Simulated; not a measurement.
# TaRu: a response run at many settings

Aim: for TaRu, vary one setting at a time.

Program: an electronic-structure code. Level of theory: DFT LDA, scalar-relativistic, plane waves, PAW. These are calculated values, not measurements.

3 further runs of the same task are left out: 3 set aside as unsound or not needed.

## Step 1: The structure to begin with

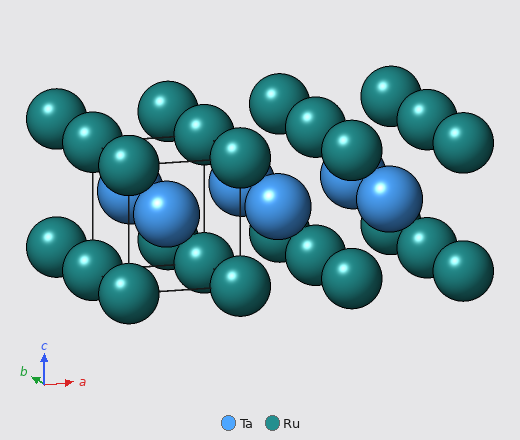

The starting structure, seen slightly off an axis (tantalum blue, ruthenium teal). 3×2×1 cells are drawn. Atoms on the faces are drawn again on the opposite ones.

Coordinates:

```
CELL_PARAMETERS angstrom
3.00601 0.00000 0.00000
0.00000 3.00601 0.00000
0.00000 0.00000 3.36163
ATOMIC_POSITIONS crystal
Ta 0.50000 0.50000 0.50000
Ru 0.00000 0.00000 0.00000
```

This cell was relaxed beforehand with the same method: volume 15.19 Å³/atom, gap on the mesh none (metal).

## Step 2: The reference run

The input, input.yaml:

```yaml
crystal:
  lattice:
    - [3.0060130837, 0.0, 0.0]
    - [0.0, 3.0060130837, 0.0]
    - [0.0, 0.0, 3.3616253975]
  atoms:
    - { symbol: Ta, position: [0.5, 0.5, 0.5] }
    - { symbol: Ru, position: [0.0, 0.0, 0.0] }
basis:
  ecutwfc: 420
kpoints:
  mp_grid: { grid: [14, 14, 12] }
hamiltonian:
  xc: lda
scf:
  occupations: { method: fermi_dirac, width: 0.15 }
output:
  eigenvalues: true
phonons:
  method: dfpt
```

This input was run earlier.

## Step 3: The same with occupations fermi-dirac, width 0.05 eV

Edit input.yaml of step 2 so:

```diff
@@ -15,3 +15,3 @@
 scf:
-  occupations: { method: fermi_dirac, width: 0.15 }
+  occupations: { method: fermi_dirac, width: 0.05 }
 output:
```

The run is started by

```
$ dft run input.yaml --threads 1 --pin off --max-ram 3072MiB --backend cpu --events-out ev --progress --plain --runs-dir out
```

What it wrote, shortened:

```text
[...]
SCF converged after 8 iterations
Free energy (F): -15441.473984 eV
[...]
E sigma→0 (E₀):  -15441.467193 eV
Entropy (-TS):   -0.013582 eV (-6.791 meV/atom)
Fermi energy:    22.057259 eV
[...]
--- Band table (eV; the first three rows and the last of 448) ---
  k-point 0: bands = ["-50.7403", "-46.1719", "-20.8185", "-20.7510", "-20.7510", "-12.6179", "-12.4549", "-12.4549", "13.2419", "15.9157", "16.1610", "19.6026", "19.6026", "20.5693", "22.4612", "23.9685", "26.6208", "26.7631", "26.7631"]
[...]
--- Phonons (Γ-DFPT): 4 representative perturbations + reference, on 448 of 2352 k-points (Σ response iterations 12) ---
  k mesh reduced under 8 symmetry operations, with k and −k counted as one. Each operation leaves every solved displacement unchanged or reverses it
  ASR residual: 9.041e-4 → 0.000e0 eV/Å²; symmetrization residual: 9.249e-6 eV/Å²
  ASR residual per site (eV/Å²): 3.47e-4 9.04e-4
  Γ frequencies (cm⁻¹): 0.00 0.00 0.00 142.38 155.74 155.74
  non-analytic LO–TO correction: not included (Born effective charges unavailable; polar crystals: no LO–TO splitting at Γ)
```

Run time: 88 s. Hardware: 1 thread of Arm Neoverse V2, shared host; peak memory 0.98 GiB.

## Step 4: Changed: no empty bands

Edit input.yaml of step 3 so:

```diff
@@ -15,3 +15,5 @@
 scf:
-  occupations: { method: fermi_dirac, width: 0.05 }
+  occupations: { method: fermi_dirac, width: 0.15 }
+  max_iter: 70
+  n_extra_bands: 0
 output:
```

The run is started by

```
$ dft run input.yaml --threads 1 --pin off --max-ram 3072MiB --backend cpu --events-out ev --progress --plain --runs-dir out
```

What it wrote:

```text
Error: inconsistent input (scf.n_extra_bands, scf.occupations.method): n_bands = 15 leaves no empty band above the 15 bands per channel that the deck's 29 electrons occupy, and the occupations search for the Fermi level (a smearing at a finite width, or tetrahedra): a level found among occupied bands alone can fill a metal as an insulator; raise scf.n_extra_bands until at least 16 bands are solved (omitted, it auto-derives to 19) (see scf.n_extra_bands in the input reference)
```

It took 0.18 s on 1 thread of Arm Neoverse V2, shared host; peak memory 0.082 GiB.

The program refused the input.

## Step 5: What each setting did

The optical modes at Γ (cm⁻¹, by rank, no LO field; i: imaginary), the largest shift from the reference and the CPU time:

| setting | mode 1 | mode 2 | largest shift (cm⁻¹) | CPU time |
| --- | --- | --- | --- | --- |
| reference settings | 151 | 155 | 0 | 86 s |
| occupations fermi-dirac, width 0.05 eV | 142 | 156 | 8.4 | 88 s |
| no empty bands | refused | – | – | 0.18 s |

## Step 6: Outcome

| quantity | value |
| --- | --- |
| settings tried | 2 |
| without a result | 1 |
| largest shift | 8.4 cm⁻¹ (occupations fermi-dirac, width 0.05 eV) |

What this shows: 1 run did not end normally (refused), so the aim is met only in part. Largest effect: occupations fermi-dirac, width 0.05 eV (8.4 cm⁻¹). No result came from: no empty bands (refused). The runs treat Ta without spin-orbit coupling. For a metal these values are sensitive to the k mesh.
